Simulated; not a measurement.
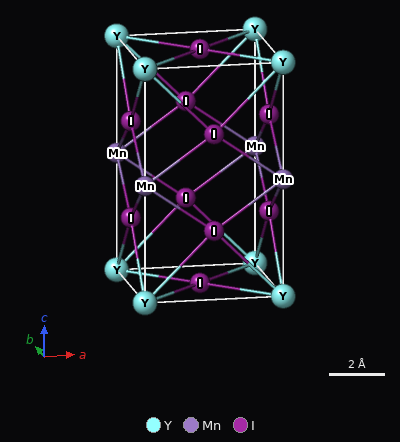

**Figure 1.** The structure as given in the input (ball-and-stick view of the cell of the calculation, seen slightly off an axis).

Band-structure calculation of YMnI₅

System: YMnI₅ (7 atoms in the cell).
Method: DFT PBE, scalar-relativistic, plane waves, PAW, spin-polarised.

The structure was made by a generator, so it may or may not be a known phase. Figures and captions count atoms from 1; the log counts them from 0 in places.

### Log
```
Warning: checkpoint.read: spin seed differs: saved ff59d7936b86…, current 16dc416f74ac…; the loaded state replaces the seed-built initial guess (but the starting_ns of a DFT+U solve that opens without the state's occupation matrices), so the run may converge into the producing seed's basin, or, where the symmetry group that follows from this deck's starting moments and starting_ns does not hold the saved magnetisation, lose that magnetisation at its first build. Where atoms have moved since the state was saved, this difference can also decide whether moments are moved with them. A self-consistent run of this deck without the state starts from its starting moments and, under a DFT+U term, its starting_ns
scf.n_extra_bands = 17 over 56 filled bands (N_el = 111.0): the run solves 73 bands
Engine: dft, aarch64-unknown-linux-gnu
Pseudopotentials: kind: paw
Pseudopotential: Y, paw, valence charge 11, recommended cutoff 420 eV (normal), Y.paw
Pseudopotential: Mn, paw, valence charge 15, recommended cutoff 420 eV (normal), Mn.paw
Pseudopotential: I, paw, valence charge 17, recommended cutoff 420 eV (normal), I.paw
Functional definition: PBE
  parameter kappa = 0.804
  parameter beta = 0.06672455060314922
  exchange = pbe_x(kappa = kappa, mu = beta*pi^2/3)
  correlation = pbe_c(beta = beta)
Crystal: 7 atoms, lattice volume = 236.387 Å³
Basis set: ecut = 420 eV, 4629 PW (Γ), exchange–correlation on 72×72×120 points (8 copies of the dense FFT grid, shifted against one another)
Bands: 73, of which v1, the nominal top of the filled ones, is band 56 counted from 1 (55 counted from 0)
Symmetry: 16 space group operations
Space group: P4/mmm (ITA 123), of the structure as read, at distance tolerance 6.2e-5 Å
Magnetic group: BNS 123.339 (UNI 999), of the structure as read, at distance tolerance 6.2e-5 Å
k-points: 45 of 256
Non-local potential: Y, projectors of the file, l = 0: 3, l = 1: 2, l = 2: 2, l = 3: 1
Non-local potential: Mn, projectors of the file, l = 0: 3, l = 1: 2, l = 2: 3, l = 3: 1
Non-local potential: I, projectors of the file, l = 0: 2, l = 1: 2, l = 2: 2, l = 3: 2
PAW form: soft (Blöchl's): semilocal exchange-correlation on the pseudo side does not see the compensation charge
PAW one-centre angular grid: Y, 590 points (default); XC on 64 Gauss nodes
PAW one-centre angular grid: Mn, 590 points (default); XC on 64 Gauss nodes
PAW one-centre angular grid: I, 590 points (default); XC on 64 Gauss nodes
Initial density: read from a saved state, or passed on in memory by an earlier SCF of this step, an earlier step, the calling program or the single point that the run made first
Stability of the state it starts from, as read at its close in the collinear treatment: not read negative (Ritz values of 1 − χ₀K, real part plus size of imaginary part, from -0.29 to 0.71, by its mixing steps under the symmetry group of the SCF that read it); its run was given moments
Starting moments: Σ|m| = 4.97 μB on 1 of 7 sites; this step starts from the density that it was given
Initial wavefunctions: pseudopotential atomic-orbital guess
Functional: x = pbe(κ = 0.804, μ = 0.2195149727645171), c = pbe(β = 0.06672455060314922)
iter 1 solved again at ethr=2.53e-7 eV; its pass at ethr=3.10e-3 eV (dr2=2.81e-4 eV) is discarded
SCF iter   1: F=—  HF=-45313.591937 eV  |F-HF|=—  |Δ(HF+E_count)|=         —  Δρ=5.40e-7 (↑4.22e-7 ↓5.40e-7)  dr2=1.41e-9  dr2_m=3.33e-11  M=5.060 μB ∫|m|=5.098 μB  β_m=0.30  ethr=2.53e-7  ⟨swp⟩=3.6  Hψ=44882  notcnv=0
eigensolver tolerance schedule: the retry pair's looser diagonalisation over-reported the residual by 198749.10 of it (diagonalisation noise at an unbounded share of the residual, at the tolerance the schedule requests for it); recorded, not acted on — ethr = c·dr2/N_el stays at c = 1.0e-1
preconditioner: auto → Kerker (q_TF=auto, 2.405 Å⁻¹)  [metal: Δε(μ)=0.030 eV  Ē_g=8.207 eV  σ=0.100 eV  W_gap=0.17  n_scr=46 (ndim 8)  ℏωp=16.2 eV  f_vac=0.041  D(μ)=1.78/eV (n_scr^D=2)]
spin=Collinear: Kerker preconditioning applied to the charge; magnetization (m = ρ↑ − ρ↓) channel mixes plain (no charge-response kernel on spin).
SCF iter   2: F=—  HF=-45313.591947 eV  |F-HF|=—  |Δ(HF+E_count)|=   9.88e-6  Δρ=1.72e-7 (↑1.47e-7 ↓1.72e-7)  dr2=1.64e-10  dr2_m=1.41e-12  M=5.060 μB ∫|m|=5.098 μB  β_m=0.26  ethr=1.27e-12  ⟨swp⟩=15.3  Hψ=50956  notcnv=0
SCF iter   3: F=-45313.591947 eV  HF=-45313.591947 eV  |F-HF|=7.28e-12  |Δ(HF+E_count)|=  1.46e-11  Δρ=1.11e-7 (↑9.40e-8 ↓1.11e-7)  dr2=6.16e-11  dr2_m=8.47e-13  M=5.060 μB ∫|m|=5.098 μB  ethr=1.00e-12  ⟨swp⟩=4.3  Hψ=24893  notcnv=0
SCF 1 converged in 3 iterations: F = -45313.591947 eV  dr2 = 6.16e-11
  greatest PAW one-centre occupation: 1.004 electrons in one spin orbital (limit 2), on the Mn atom at site 1 (counted from 0), in its partial waves of l = 1
NSCF: frozen V_eff on 129 k-points
NSCF: frozen V_eff on 112 k-points
SCF converged after 3 iterations
Magnetization: 5.0597 μB (58.0299 up, 52.9701 down)
Absolute magnetization: 5.0968 μB (∫|ρ↑−ρ↓|, with the PAW one-centre terms)
Spin contamination: 0.0452 ħ² per cell (⟨S²⟩ above its minimum at these occupations)
Per-site moments (μB) at R_I (Å): [(0.09486534117242225, 1.5091833620171655), (4.522660566951879, 1.3057186362627702), (0.04257173331027391, 1.3057186362627702), (0.04257173331027361, 1.3057186362627702), (0.042571733310273425, 1.3057186362627702), (0.042571733310273606, 1.3057186362627702), (0.026026717853751942, 1.5091833620171655)]
Free energy (F): -45313.591947 eV
Harris-Foulkes:  -45313.591947 eV  (|F-HF|=7.28e-12)
Internal energy: -45313.583047 eV  (E = F + TS)
E sigma→0 (E₀):  -45313.587497 eV
Entropy (-TS):   -0.008900 eV (-1.271 meV/atom)
Fermi energy:    8.291464 eV
--- Per-component energies (eV) ---
  E_band       = -2242.299969
  E_kinetic    = 1542.934953
  E_local      = -12512.957334  (includes V_loc(G=0)·N_el)
  E_nonlocal   = -151.756473
  E_hartree    = 6151.786167
  E_xc         = -921.821340
  E_vxc        = -980.139379  (∫ρ·V_xc dr)
  E_paw        = -28212.769386  (= ΣΔE_a)
  E_vpaw       = -2443.953637  (= ΣTr[D̂ρ^β])
  E_aug_tail   = 0.000001  (compensation charges beyond the density's cutoff)
  E_ewald      = -11208.999635
  E_smearing   = -0.008900  (= −TS)
  E_closure    = 0.000000  (closes the sum)
  Σ components = -45313.591947   (vs F -45313.591947, Δ=0.00e0)
--- Forces (eV/Å), atoms counted from 1 ---
  atom   1  Y     -0.00000000    -0.00000000     0.00000000
  atom   2  Mn    -0.00000000     0.00000000     0.00000000
  atom   3  I      0.00000000     0.00000000    -0.00444405
  atom   4  I      0.00000000     0.00000000     0.00444405
  atom   5  I      0.00000000     0.00000000     0.00444405
  atom   6  I      0.00000000     0.00000000    -0.00444405
  atom   7  I      0.00000000    -0.00000000     0.00000000
  max |Σ_I F_I| component: 8.67e-19 eV/Å
--- Stress (GPa, compression-positive) ---
        0.007855       0.000000       0.000000
        0.000000       0.007855       0.000000
        0.000000       0.000000      -0.011093
  P = ⅓ Tr σ = 0.0015 GPa (0.015 kbar)
--- Band table (eV; the first three rows and the last of 90) ---
  k-point 0 ↑: bands = ["-74.1685", "-42.9341", "-42.9144", "-42.9144", "-37.1167", "-36.6987", "-36.6968", "-36.6962", "-36.6962", "-36.6961", "-36.6956", "-36.6956", "-36.6942", "-36.5895", "-36.5895", "-36.5818", "-36.5818", "-36.5626", "-36.5626", "-36.5620", "-36.5620", "-36.5609", "-36.5603", "-36.5347", "-36.5338", "-36.5325", "-36.5315", "-36.4321", "-36.4321", "-36.3893", "-16.9552", "-16.9550", "-16.9550", "-5.3109", "-4.7059", "-3.9552", "-3.8442", "-3.5081", "3.4312", "3.7879", "3.7879", "3.9407", "3.9407", "4.1392", "4.7693", "4.8031", "4.8616", "5.5810", "5.5810", "5.7505", "5.7505", "5.8354", "7.1037", "7.5405", "7.5405", "7.5937", "7.6195", "7.6195", "7.8571", "8.6313", "8.7051", "9.1168", "9.5704", "9.5704", "10.4076", "11.1691", "12.0866", "12.0866", "13.1085", "14.3322", "14.4320", "14.8974", "14.9282"]
  k-point 1 ↑: bands = ["-74.1685", "-42.9341", "-42.9144", "-42.9144", "-37.1167", "-36.6987", "-36.6968", "-36.6962", "-36.6962", "-36.6960", "-36.6956", "-36.6956", "-36.6942", "-36.5895", "-36.5895", "-36.5818", "-36.5818", "-36.5626", "-36.5626", "-36.5620", "-36.5620", "-36.5609", "-36.5603", "-36.5347", "-36.5338", "-36.5325", "-36.5315", "-36.4321", "-36.4321", "-36.3894", "-16.9552", "-16.9550", "-16.9550", "-5.2467", "-4.8374", "-3.8784", "-3.8347", "-3.5198", "3.3334", "3.7501", "3.7501", "4.0261", "4.0261", "4.2077", "4.7518", "4.7693", "5.0998", "5.1958", "5.1958", "5.9031", "6.1949", "6.1949", "6.7323", "7.1250", "7.3627", "7.3627", "7.8003", "7.8003", "8.2306", "8.7051", "8.7408", "9.2864", "9.2864", "9.4291", "9.8723", "12.0248", "12.4896", "12.4896", "13.3612", "14.1207", "14.5758", "14.6944", "14.8238"]
  k-point 2 ↑: bands = ["-74.1685", "-42.9341", "-42.9144", "-42.9144", "-37.1167", "-36.6987", "-36.6969", "-36.6962", "-36.6962", "-36.6960", "-36.6956", "-36.6956", "-36.6942", "-36.5895", "-36.5895", "-36.5818", "-36.5817", "-36.5626", "-36.5626", "-36.5620", "-36.5620", "-36.5609", "-36.5603", "-36.5348", "-36.5338", "-36.5325", "-36.5315", "-36.4321", "-36.4321", "-36.3893", "-16.9552", "-16.9550", "-16.9550", "-5.0708", "-5.0683", "-3.8246", "-3.8140", "-3.5322", "3.2471", "3.7271", "3.7271", "4.1085", "4.1085", "4.2824", "4.7497", "4.7694", "4.9926", "4.9926", "5.3010", "6.1136", "6.2654", "6.4722", "6.4722", "6.8272", "7.2579", "7.2579", "7.8967", "7.8967", "8.4737", "8.7051", "8.7719", "9.0244", "9.0244", "9.5898", "9.6895", "12.9329", "12.9329", "12.9669", "13.9466", "14.0262", "14.1052", "14.1060", "14.4895"]
  k-point 44 ↓: bands = ["-69.4269", "-38.2848", "-38.2552", "-38.2552", "-37.0750", "-36.6902", "-36.6902", "-36.6895", "-36.6885", "-36.6883", "-36.6883", "-36.6882", "-36.6876", "-36.5767", "-36.5767", "-36.5766", "-36.5766", "-36.5587", "-36.5583", "-36.5554", "-36.5548", "-36.5542", "-36.5529", "-36.5247", "-36.5247", "-36.5238", "-36.5238", "-36.4280", "-36.4280", "-36.3847", "-16.9077", "-16.9077", "-16.8982", "-4.3745", "-4.3745", "-4.1452", "-4.0911", "-4.0911", "2.7495", "3.1878", "3.6139", "4.3354", "4.3354", "4.5733", "4.5733", "4.8023", "6.9582", "6.9772", "7.5279", "7.5279", "7.5882", "8.2485", "8.4483", "8.7138", "8.8558", "9.1883", "9.1883", "9.1938", "9.2076", "9.5271", "9.5271", "9.5409", "9.7212", "9.7433", "10.1018", "13.9220", "14.2826", "14.2826", "14.8540", "14.8540", "15.1315", "15.3892", "15.3892"]
--- Löwdin populations: 7 sites ---
  site symbol       q [e]    m [muB]
     0      Y     10.1214     0.1499
     1     Mn     14.0139     4.6250
     2      I     17.3010     0.0573
     3      I     17.3010     0.0573
     4      I     17.3010     0.0573
     5      I     17.3010     0.0573
     6      I     17.2624     0.0213
  spilling = 0.003587 (of n_electrons = 111.000000)
--- Bader charges: 7 sites ---
  site symbol  charge [e]  shift [e]    m [muB]
     0      Y      1.8873     0.0000     0.1001
     1     Mn      1.0656     0.0000     4.5765
     2      I     -0.5760     0.0000     0.0857
     3      I     -0.5760     0.0000     0.0857
     4      I     -0.5760     0.0000     0.0857
     5      I     -0.5760     0.0000     0.0857
     6      I     -0.6491     0.0000     0.0402
  estimated error of the sums over rays = 4.3e-4 e
```

### File bader_charges.tsv
```
# site	symbol	x_ang	y_ang	z_ang	partial_charge_e	electrons	volume_ang3	relative_density_drop	shared_charge_e	partial_wave_shift_e	spin_moment_mub
# quadrature_error_electrons = 4.3e-4
0	Y	0.0000	0.0000	0.0000	1.88733	37.11267	21.42	-	1.88733	0.00000	0.10009
1	Mn	0.0000	0.0000	4.4150	1.06555	23.93445	16.32	-	1.06555	0.00001	4.57651
2	I	0.0000	2.5870	2.5910	-0.57596	53.57596	39.61	-	-0.57596	0.00000	0.08575
3	I	0.0000	2.5870	6.2389	-0.57596	53.57596	39.61	-	-0.57596	0.00000	0.08575
4	I	2.5870	0.0000	6.2389	-0.57596	53.57596	39.61	-	-0.57596	0.00000	0.08575
5	I	2.5870	0.0000	2.5910	-0.57596	53.57596	39.61	-	-0.57596	0.00000	0.08575
6	I	2.5870	2.5870	0.0000	-0.64905	53.64905	39.14	-	-0.64905	0.00000	0.04016
```

### File populations.tsv
```
# site	symbol	l	j	q_up	q_dn
# orbitals = lowdin
# n_electrons = 111.000000
# spilling = 0.003587
0	Y	0_4S	-	0.998670	0.998632
0	Y	0_5S	-	0.290993	0.250462
0	Y	1_4P	-	2.999193	2.999103
0	Y	2_4D	-	0.846800	0.737548
1	Mn	0_3S	-	0.999935	0.999954
1	Mn	0_4S	-	0.344056	0.244277
1	Mn	1_3P	-	2.999832	2.999557
1	Mn	2_3D	-	4.975600	0.450651
2	I	0_5S	-	0.981812	0.976581
2	I	1_5P	-	2.697494	2.645498
2	I	2_4D	-	4.999854	4.999806
3	I	0_5S	-	0.981812	0.976581
3	I	1_5P	-	2.697494	2.645498
3	I	2_4D	-	4.999854	4.999806
4	I	0_5S	-	0.981812	0.976581
4	I	1_5P	-	2.697494	2.645498
4	I	2_4D	-	4.999854	4.999806
5	I	0_5S	-	0.981812	0.976581
5	I	1_5P	-	2.697494	2.645498
5	I	2_4D	-	4.999854	4.999806
6	I	0_5S	-	0.972427	0.971849
6	I	1_5P	-	2.669604	2.648926
6	I	2_4D	-	4.999797	4.999788
```

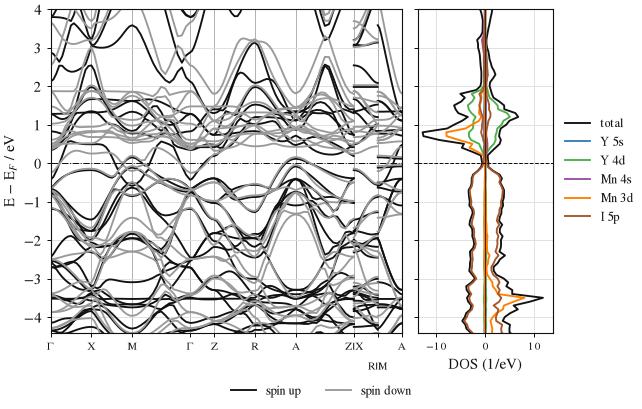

**Figure 2.** Band structure along Γ–X–M–Γ–Z–R–A–Z|X–R|M–A and density of states (projected on Löwdin-orthogonalised atomic shells), with energies from the Fermi level. Bands cross the Fermi level: a metal at this level of theory.

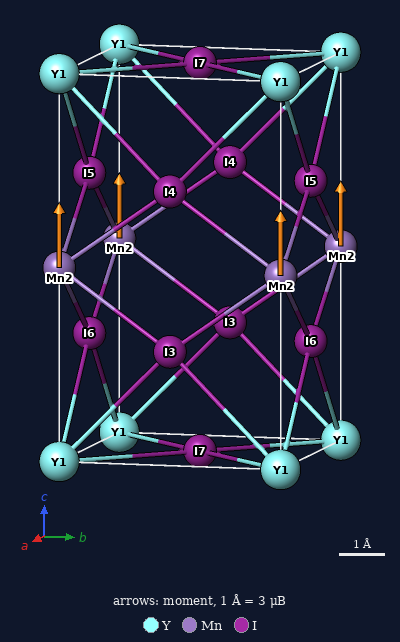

**Figure 3.** Magnetic moments of the sites as orange arrows (ball-and-stick view of the cell of the calculation, seen slightly off an axis; atoms are numbered from 1 in the order of the input); small moments hardly show. The run is collinear, so the axis drawn is arbitrary. Site moments: Mn2 (4.52 μB); Y1 (0.09 μB). They are counted near the atoms and needn't add up to the moment of the cell.

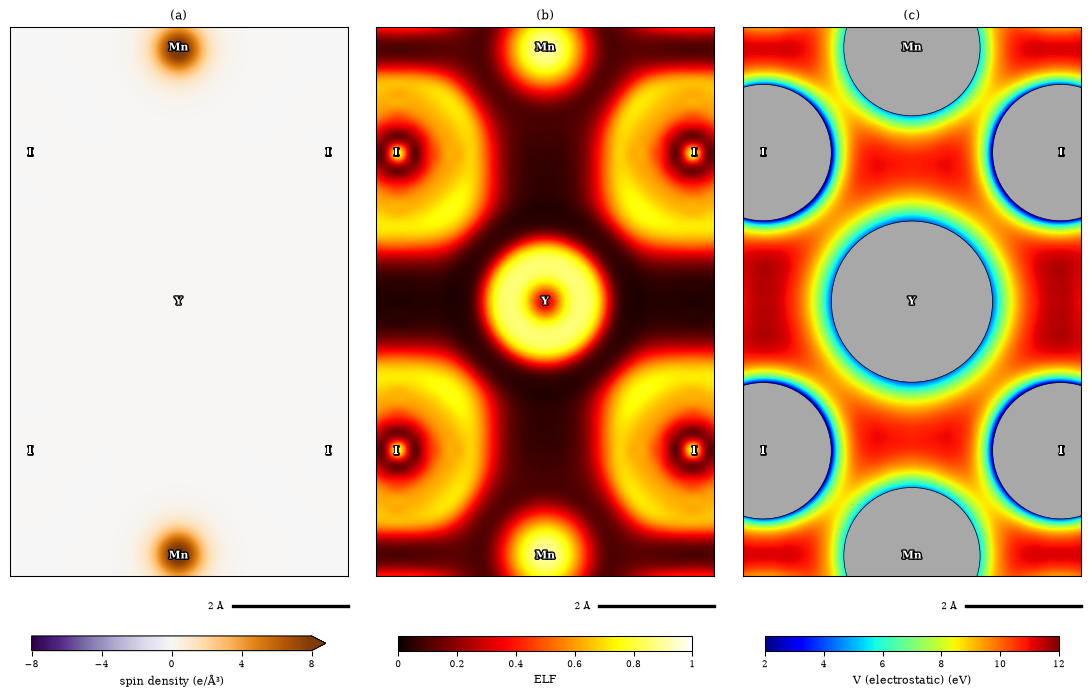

**Figure 4.** (a) spin density (up minus down); (b) ELF; (c) electrostatic potential energy of an electron on the (010) plane of the conventional cell. Grey discs, where drawn, cover atomic cores. Atoms in the plane: Y, Mn and I. Mn–I (3.17 Å): the ELF peaks at about 0.70 in the valence shell of I, 1.3 Å from its nucleus, and drops to about 0.10 between the two atoms; a polar contact without a shared pair, in a metal. Y–I (3.66 Å): the ELF peaks at about 0.75 in the valence shell of I, 1.3 Å from its nucleus, and drops to about 0.05 between the two atoms (no shared pair; the contact is polar). The strong features right at Y and Mn lie inside the PAW spheres (semicore, d or f shells) and say nothing about bonding. The cell of the calculation (7 atoms) carries 5.1 μB net. Outside the cores the potential energy rises away from the atoms and is highest about 2.1 Å from the nearest atoms; outside the discs it spans about 9 eV, and its zero is arbitrary. The fields are those of the smooth PAW valence density.

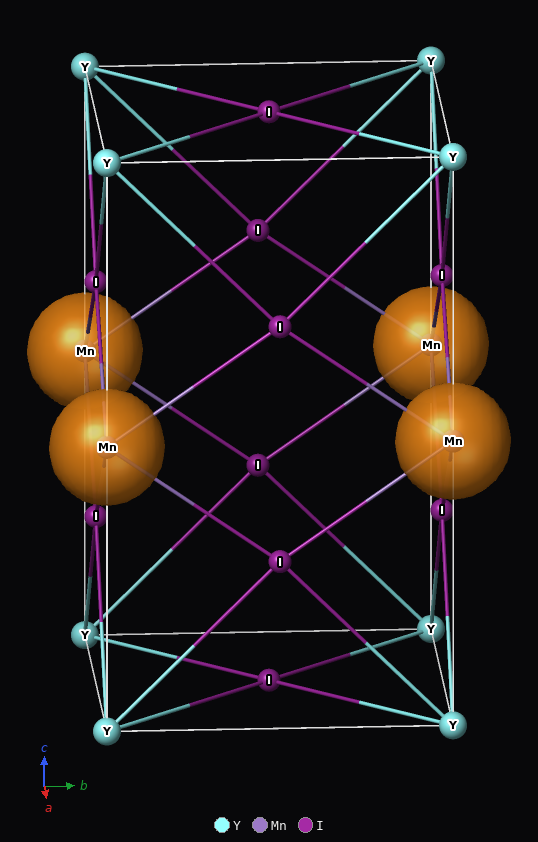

**Figure 5.** Isosurface of the spin density at +0.3 e/Å³ (orange), seen at an oblique angle. Sticks mark near contacts. The outline is the cell set on symmetry axes. The cell of the calculation (7 atoms) carries 5.1 μB net.

The run was set up as follows.

### Input file
```yaml
crystal:
  lattice:
    - [5.1740789786, 0.0, 0.0]
    - [0.0, 5.1740789786, 0.0]
    - [0.0, 0.0, 8.8299294966]
  atoms:
    - { symbol: "Y", position: [0.0, 0.0, 0.0] }
    - { symbol: Mn, position: [0.0, 0.0, 0.5], spin: 4.97 }
    - { symbol: I, position: [0.0, 0.5, 0.293433814] }
    - { symbol: I, position: [0.0, 0.5, 0.706566186] }
    - { symbol: I, position: [0.5, 0.0, 0.706566186] }
    - { symbol: I, position: [0.5, 0.0, 0.293433814] }
    - { symbol: I, position: [0.5, 0.5, 0.0] }
basis:
  ecutwfc: 420
kpoints:
  mp_grid: { grid: [8, 8, 4] }
  band_path:
    path:
      - [[0.0, 0.0, 0.0], [0.0, 0.5, 0.0], [0.5, 0.5, 0.0], [0.0, 0.0, 0.0], [0.0, 0.0, 0.5], [0.0, 0.5, 0.5], [0.5, 0.5, 0.5], [0.0, 0.0, 0.5]]
      - [[0.0, 0.5, 0.0], [0.0, 0.5, 0.5]]
      - [[0.5, 0.5, 0.0], [0.5, 0.5, 0.5]]
    npoints: 14
hamiltonian:
  xc: pbe
scf:
  occupations: { method: gaussian, width: 0.1 }
  n_extra_bands: 17
output:
  forces: true
  stress: true
  eigenvalues: true
  populations: true
  dos: { projected: true, de: 0.02, nscf_kmesh: { grid: [12, 12, 6] } }
  bader: true
  write_density: true
  write_potential: true
  elf: true
  volumetric_format: npy
magnetization:
  spin_polarized: true
checkpoint:
  read: start.run
  write: ck
  compress: false
  write_wavefunctions: false
  write_every: 100000
```

Launch command:
```bash
dft run input.yaml --threads 1 --pin off --max-ram 2560MiB --backend cpu --events-out ev --progress --plain --runs-dir out
```

### Summary

| quantity | value |
| --- | --- |
| outcome | converged |
| space group (tolerance 0.01 Å) | P4/mmm (123) |
| electrons treated | 111 |
| free energy | −45313.5919 eV |
| Fermi energy | 8.291 eV |
| gap on the k-point mesh | none (metallic) |
| net moment of the cell | 5.06 μB |
| integrated absolute moment | 5.10 μB |
| pressure | 0.00 GPa |
| largest force (length of the vector) | 0.004 eV/Å |
| hardware | 1 thread of Arm Neoverse V2, 128 GiB of memory available, shared host |
| wall time | 7.5 min |
| peak memory | 2 GiB |

The program warns: the state was not tested for a lower one.
